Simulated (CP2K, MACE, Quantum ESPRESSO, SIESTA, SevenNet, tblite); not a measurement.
# Predicting plane-wave site energies from SevenNet l3i5: a vacancy of O in amorphous ZrO2 at 4.47 g/cm^3 (84 atoms)

Density of this cell: 4.47 g/cm³. The cell holds 84 atoms: 28 Zr and 56 O. Its edges and angles: a = 10.861 Å, b = 10.861 Å, c = 10.861 Å, α = 90.0°, β = 90.0°, γ = 90.0°. 84 atoms (28 Zr, 56 O) placed at random at 4.47 g/cm³, melted at 5000 K for 10 ps at fixed volume with the Morse and Coulomb pair potential with partial charges (Pedone, Malavasi, Menziani, Cormack and Segre, J. Phys. Chem. B 110, 11780 (2006)). Quenched from 5000 K to 300 K at 50 K/ps and fixed volume, held 5 ps, then minimised at fixed cell. Then the atoms were relaxed with MACE MPA-0 medium in the fixed cell.

Calculated with Quantum ESPRESSO 7.5: PBE; plane waves, SSSP efficiency, 60/480 Ry; k-points Γ. The cheaper level is SevenNet l3i5, trained on PBE(+U) plane-wave data, no dispersion term. Each row is one cell with a vacancy of O, relaxed with MACE MPA-0 medium; both levels solve the same cells, and energies are counted from site O60 at each level.

| energy from SevenNet l3i5 (eV) | energy from plane waves (eV) | site |
| --- | --- | --- |
| 0.000 | 0 | O60 |
| 0.221 | 0.3421 | O74 |
| 0.387 | ? | ? |
| 0.784 | 0.9711 | O29 |

**Question.** Fit a straight line to the rows given and interpolate to the withheld row.

Worked fit:

Take u as the energy from SevenNet l3i5 and v as that from plane waves.

| u (eV) | v (eV) |
| --- | --- |
| 0 | 0 |
| 0.221313 | 0.342102 |
| 0.784057 | 0.971093 |

With n = 3: mean u = 0.335123, mean v = 0.437732, Σ(u − ū)² = 0.32680, Σ(u − ū)(v − v̄) = 0.39702. Slope b = 0.39702 / 0.32680 = 1.2149; intercept a = v̄ − b ū = 0.030601.

At the withheld site u = 0.3867, and v = a + b u.

Prediction at 0.387: 0.5004 eV. The run gave 0.6314 eV, so the fit is low by 0.13 eV (21 % of the value).

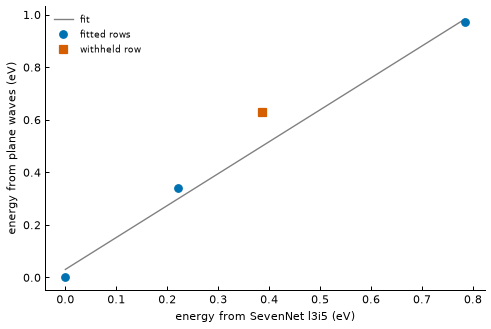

The fit, the rows that it rests on and the withheld row.

The slope of 1.2 says that SevenNet l3i5 compresses the spread of the sites. Taken as it stands, without the line, its value misses the withheld site by 0.24 eV. Among the rows given, the largest miss of the fit is at 0.221, by 0.043 eV (4.4 % of the range of the table).

Limits: Few sites, one cell. The geometries are those of MACE MPA-0 medium, not of DFT.

Measured cost of this study's runs, whether or not they are used above, on shared hosts:

| program | run | level | formula | atoms | k-mesh | hardware | runs | wall time |
| --- | --- | --- | --- | --- | --- | --- | --- | --- |
| Quantum ESPRESSO's pw.x | SCF | PBE | ZrO2 | 84 | 1×1×1 | 4 MPI ranks of Arm Neoverse V2 | 1 | 3.8 min |
| Quantum ESPRESSO's pw.x | SCF | PBE | Zr28O55 | 83 | 1×1×1 | 4 MPI ranks of Arm Neoverse V2 | 4 | 5 to 5.1 min each |

[Hosts, paths, dates, database ids (printed as entryN), source tags and the programs' standing remarks are cut or masked in the printed files.]
